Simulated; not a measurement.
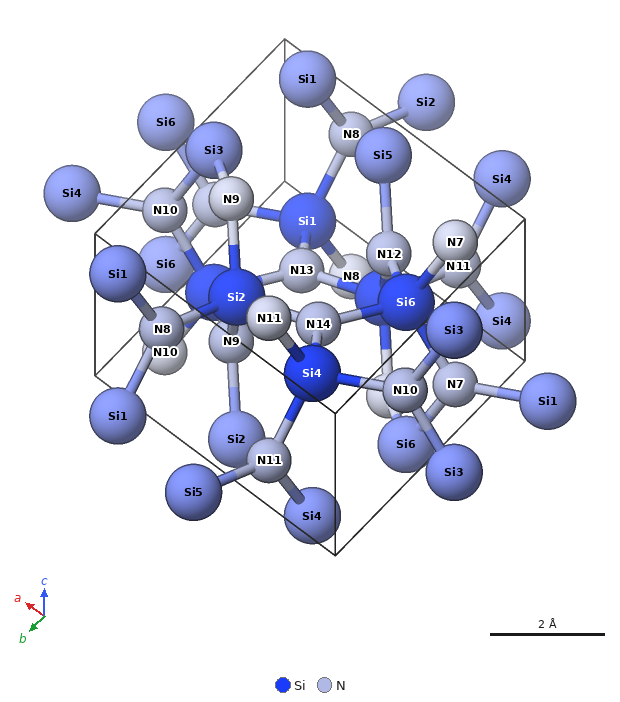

*The structure as given in the input (ball-and-stick view of the cell of the calculation, seen at an oblique angle; neighbours outside the cell are drawn fainter; atoms are numbered from 1 in the order of the input). An atom can appear more than once, as a periodic image.*

# Single-point calculation, with input and output: Si₃N₄

System: Si₃N₄ (P6₃/m, 14 atoms in the cell).
Method: DFT PBEsol, scalar-relativistic, plane waves, PAW, no spin polarisation.

The structure derives from an entry of the Crystallography Open Database. Figures and captions count atoms from 1; the log counts them from 0 in places.

**The input**
```yaml
crystal:
  lattice:
    - [7.6240699857, 0.0, 0.0]
    - [-3.8120349928, 6.6026382878, 0.0]
    - [0.0, 0.0, 2.9105870511]
  atoms:
    - { symbol: Si, position: [0.7675676605, 0.1739277147, 0.25] }
    - { symbol: Si, position: [0.5936399459, 0.7675676605, 0.75] }
    - { symbol: Si, position: [0.8260722853, 0.5936399459, 0.25] }
    - { symbol: Si, position: [0.2324323395, 0.8260722853, 0.75] }
    - { symbol: Si, position: [0.4063600541, 0.2324323395, 0.25] }
    - { symbol: Si, position: [0.1739277147, 0.4063600541, 0.75] }
    - { symbol: "N", position: [0.0296346692, 0.3300009969, 0.25] }
    - { symbol: "N", position: [0.6996336723, 0.0296346692, 0.75] }
    - { symbol: "N", position: [0.6699990031, 0.6996336723, 0.25] }
    - { symbol: "N", position: [0.9703653308, 0.6699990031, 0.75] }
    - { symbol: "N", position: [0.3003663277, 0.9703653308, 0.25] }
    - { symbol: "N", position: [0.3300009969, 0.3003663277, 0.75] }
    - { symbol: "N", position: [0.6666666667, 0.3333333333, 0.25] }
    - { symbol: "N", position: [0.3333333333, 0.6666666667, 0.75] }
basis:
  ecutwfc: 420
kpoints:
  mp_grid: { grid: [6, 6, 8] }
hamiltonian:
  xc: pbesol
scf:
  occupations: { method: gaussian, width: 0.02 }
output:
  forces: false
  stress: false
  eigenvalues: true
  eigenstates:
    kpoints:
      - [0.0, 0.0, 0.166667]
      - [0.024268168, -0.012134084, 0.166667]
      - [-0.024268168, 0.012134084, 0.166667]
      - [0.0, 0.02101685, 0.166667]
      - [0.0, -0.02101685, 0.166667]
      - [0.0, 0.0, 0.175931686]
      - [0.0, 0.0, 0.157402314]
      - [0.017160187, 0.006281064, 0.166667]
      - [-0.017160187, -0.006281064, 0.166667]
      - [0.017160187, -0.008580093, 0.173218123]
      - [-0.017160187, 0.008580093, 0.160115877]
      - [0.0, 0.014861157, 0.173218123]
      - [0.0, -0.014861157, 0.160115877]
      - [0.014011234, 0.005128467, 0.172015969]
      - [-0.014011234, -0.005128467, 0.161318031]
      - [0.0, 0.0, 0.0]
      - [0.024268168, -0.012134084, 0.0]
      - [-0.024268168, 0.012134084, 0.0]
      - [0.0, 0.02101685, 0.0]
      - [0.0, -0.02101685, 0.0]
      - [0.0, 0.0, 0.009264686]
      - [0.0, 0.0, -0.009264686]
      - [0.017160187, 0.006281064, 0.0]
      - [-0.017160187, -0.006281064, 0.0]
      - [0.017160187, -0.008580093, 0.006551123]
      - [-0.017160187, 0.008580093, -0.006551123]
      - [0.0, 0.014861157, 0.006551123]
      - [0.0, -0.014861157, -0.006551123]
      - [0.014011234, 0.005128467, 0.005348969]
      - [-0.014011234, -0.005128467, -0.005348969]
    e_range: [-5.68502, 5.68502]
checkpoint:
  read: start.run
  write: ck
  compress: false
  write_wavefunctions: false
  write_every: 100000
```

Launched with:
```bash
dft run input.yaml --threads 4 --pin off --max-ram 10240MiB --backend cpu --events-out ev --progress --plain --runs-dir out
```

**What the program printed**
```
Warning: checkpoint.read: basis.xc_grid differs: saved 2, current 1 (points along each axis for each point of the dense box; where the key is left out runs that use forces, runs that use the stress, dielectric runs by a finite field, finite-displacement phonons, runs of phonons.displacement_patterns under a GGA or a meta-GGA, phonons by method: dfpt, dielectric runs by the response, runs on support functions, runs on PAW files under a meta-GGA or a hybrid on one, runs at kind: all_electron or under a hybrid on a GGA, runs under a text's formulas of a gradient, and runs on PAW files that evaluate rPW86 or Becke's exchange or LYP's correlation can take a finer level, which can go by the root key accuracy; a number is taken as typed: the saved number, typed, holds this deck to the state's level, where the deck is accepted there); the SCF iterates at this deck's level from the saved density; a trajectory continued from that state goes on on another energy surface; basis.xc_grid: 2, typed and accepted, keeps it on the saved one
Engine: dft, x86_64-unknown-linux-gnu
Pseudopotentials: kind: paw
Pseudopotential: Si, paw, valence charge 4, recommended cutoff 420 eV (normal), Si.paw
Pseudopotential: N, paw, valence charge 5, recommended cutoff 420 eV (normal), N.paw
Functional definition: PBEsol
  exchange = pbesol_x
  correlation = pbesol_c
Crystal: 14 atoms, lattice volume = 146.516 Å³
Basis set: ecut = 420 eV, 2859 PW (Γ)
Bands: 46, of which v1, the nominal top of the filled ones, is band 32 counted from 1 (31 counted from 0)
Symmetry: 12 space group operations
Space group: P63/m (ITA 176), of the structure as read, at distance tolerance 5.3e-5 Å
k-points: 40 of 288
Non-local potential: Si, projectors of the file, l = 0: 2, l = 1: 2, l = 2: 2
Non-local potential: N, projectors of the file, l = 0: 2, l = 1: 2, l = 2: 1
PAW form: soft (Blöchl's): semilocal exchange-correlation on the pseudo side does not see the compensation charge
PAW frozen core: Si, regenerated for the run's functional, and the local potential with it (the file was generated under x = pbe(κ = 0.804, μ = 0.2195149727645171), c = pbe(β = 0.06672455060314922))
PAW frozen core: N, regenerated for the run's functional, and the local potential with it (the file was generated under x = pbe(κ = 0.804, μ = 0.2195149727645171), c = pbe(β = 0.06672455060314922))
PAW one-centre angular grid: Si, 110 points (default); XC on 64 Gauss nodes
PAW one-centre angular grid: N, 110 points (default); XC on 64 Gauss nodes
Initial density: read from a saved state, or passed on in memory by an earlier SCF of this step, an earlier step, the calling program or the single point that the run made first
Initial wavefunctions: pseudopotential atomic-orbital guess
Functional: x = pbesol(κ = 0.804, μ = 0.12345679012345678), c = pbesol(β = 0.046)
iter 1 solved again at ethr=2.00e-7 eV; its pass at ethr=3.10e-3 eV (dr2=1.28e-4 eV) is discarded
SCF iter   1: F=—  HF=-6773.803358 eV  |F-HF|=—  |Δ(HF+E_count)|=         —  Δρ=3.15e-6  dr2=1.57e-8  ethr=2.00e-7  ⟨swp⟩=4.7  Hψ=15493  notcnv=0
eigensolver tolerance schedule: the retry pair's looser diagonalisation over-reported the residual by 8144.74 of it (diagonalisation noise at 1.11 of the residual, at the tolerance the schedule requests for it); recorded, not acted on — ethr = c·dr2/N_el stays at c = 1.0e-1
preconditioner: auto → Resta (q_TF=auto, 2.377 Å⁻¹)  ε∞=4.0  [insulator: Δε(μ)=4.203 eV  Ē_g=14.185 eV  σ=0.020 eV  W_gap=1.00  n_scr=32 (ndim 8)  ℏωp=24.5 eV  f_vac=0.035  D(μ)=0.00/eV (n_scr^D=0)  ε∞_Penn≈4.0]
SCF iter   2: F=—  HF=-6773.803361 eV  |F-HF|=—  |Δ(HF+E_count)|=   2.44e-6  Δρ=2.04e-6  dr2=5.96e-9  ethr=2.46e-11  ⟨swp⟩=8.7  Hψ=6639  notcnv=0
SCF iter   3: F=-6773.803361 eV  HF=-6773.803361 eV  |F-HF|=3.23e-9  |Δ(HF+E_count)|=   3.79e-9  Δρ=9.42e-7  dr2=2.07e-9  ethr=9.31e-12  ⟨swp⟩=1.0  Hψ=5063  notcnv=0
SCF 1 converged in 3 iterations: F = -6773.803361 eV  dr2 = 2.07e-9
  greatest PAW one-centre occupation: 0.789 electrons in one spin orbital (limit 2), on the N atom at site 13 (counted from 0), in its partial waves of l = 0
NSCF: frozen V_eff on 30 k-points
SCF converged after 3 iterations
Free energy (F): -6773.803361 eV
Harris-Foulkes:  -6773.803361 eV  (|F-HF|=3.23e-9)
Internal energy: -6773.803361 eV  (E = F + TS)
E sigma→0 (E₀):  -6773.803361 eV
Fermi energy:    10.210261 eV
--- Per-component energies (eV) ---
  E_band       = 53.664953
  E_kinetic    = 1346.573202
  E_local      = -2149.641376  (includes V_loc(G=0)·N_el)
  E_nonlocal   = 511.635588
  E_hartree    = 713.889052
  E_xc         = -818.402255
  E_vxc        = -907.969696  (∫ρ·V_xc dr)
  E_paw        = -3979.163576  (= ΣΔE_a)
  E_vpaw       = -174.712940  (= ΣTr[D̂ρ^β])
  E_aug_tail   = 0.000809  (compensation charges beyond the density's cutoff)
  E_ewald      = -2399.108960
  E_core_change = 0.414155  (= ΣΔE_core)
  E_smearing   = -0.000000  (= −TS)
  E_closure    = -0.000000  (closes the sum)
  Σ components = -6773.803361   (vs F -6773.803361, Δ=0.00e0)
--- Band table (eV; the first three rows and the last of 40) ---
  k-point 0: bands = ["-10.0428", "-8.5664", "-8.5664", "-7.9447", "-7.8025", "-7.8025", "-6.5445", "-6.2281", "0.0300", "0.0300", "0.1184", "0.7503", "0.7503", "2.2617", "2.2617", "3.1172", "3.5604", "4.0640", "4.0640", "4.2501", "4.2501", "4.8120", "4.8120", "4.8410", "5.3565", "6.5832", "6.5832", "6.8187", "6.8187", "7.6485", "7.7342", "7.9204", "12.3117", "12.7090", "12.8990", "12.8990", "13.2008", "13.2008", "13.8994", "15.4583", "16.0178", "16.0178", "16.6597", "17.5252", "17.5252", "17.7998"]
  k-point 1: bands = ["-9.8544", "-8.3967", "-8.3967", "-7.8129", "-7.6556", "-7.6556", "-6.4690", "-6.1994", "0.0527", "0.0527", "0.2394", "0.7825", "0.7825", "2.3296", "2.3296", "2.7790", "3.1305", "3.5412", "3.5412", "3.6257", "3.6257", "4.5944", "4.7160", "4.7160", "4.7763", "6.5429", "6.5429", "6.8525", "6.8525", "7.0321", "7.1988", "8.1087", "13.3286", "13.4486", "13.7531", "13.7531", "13.7593", "13.7593", "14.2268", "15.5389", "15.8183", "15.8183", "17.0694", "17.0871", "17.0871", "17.2123"]
  k-point 2: bands = ["-9.3112", "-7.9223", "-7.9223", "-7.4682", "-7.2675", "-7.2675", "-6.2936", "-6.1970", "-0.1759", "-0.1759", "0.5379", "0.5379", "0.5577", "1.4107", "2.3113", "2.3113", "2.6077", "2.6393", "2.6393", "3.0705", "3.0705", "3.5425", "4.4938", "4.6617", "4.6617", "5.8983", "6.4393", "6.4393", "6.5080", "6.7896", "6.7896", "8.0515", "13.6655", "13.6655", "14.5272", "14.7140", "14.7140", "14.9586", "15.1850", "15.7188", "15.7188", "15.9056", "15.9167", "15.9167", "16.4878", "16.8758"]
  k-point 39: bands = ["-7.5014", "-7.5014", "-6.8969", "-6.8969", "-6.8777", "-6.8777", "-6.2098", "-6.2098", "-1.0316", "-1.0316", "-0.4011", "-0.4011", "-0.1608", "-0.1608", "1.6005", "1.6005", "1.9044", "1.9044", "3.2774", "3.2774", "3.5082", "3.5082", "3.7593", "3.7593", "5.3626", "5.3626", "6.2091", "6.2091", "6.7179", "6.7179", "6.9913", "6.9913", "12.9880", "12.9880", "13.7970", "13.7970", "14.1572", "14.1572", "14.3514", "14.3514", "14.5982", "14.5982", "15.6087", "15.6087", "17.0256", "17.0256"]
```

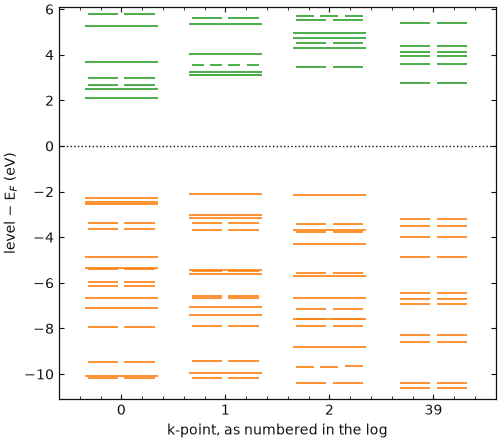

*Kohn–Sham levels near the Fermi level (dotted) at the few k-points that the log prints; levels within 0.02 eV of each other stand side by side.*

Among these points the highest filled and lowest empty levels are 4.20 eV apart, which is the gap on the mesh.

**Results in brief**

| quantity | value |
| --- | --- |
| outcome | converged |
| space group (tolerance 0.01 Å) | P6₃/m (176) |
| electrons treated | 64 |
| free energy | −6773.8034 eV |
| Fermi energy | 10.210 eV |
| gap on the k-point mesh | 4.20 eV |
| hardware | 4 threads of AMD EPYC (Zen 3), 32 GiB of memory available, shared host |
| wall time | 5.5 s (CPU time 21 s) |
| peak memory | 0.62 GiB |
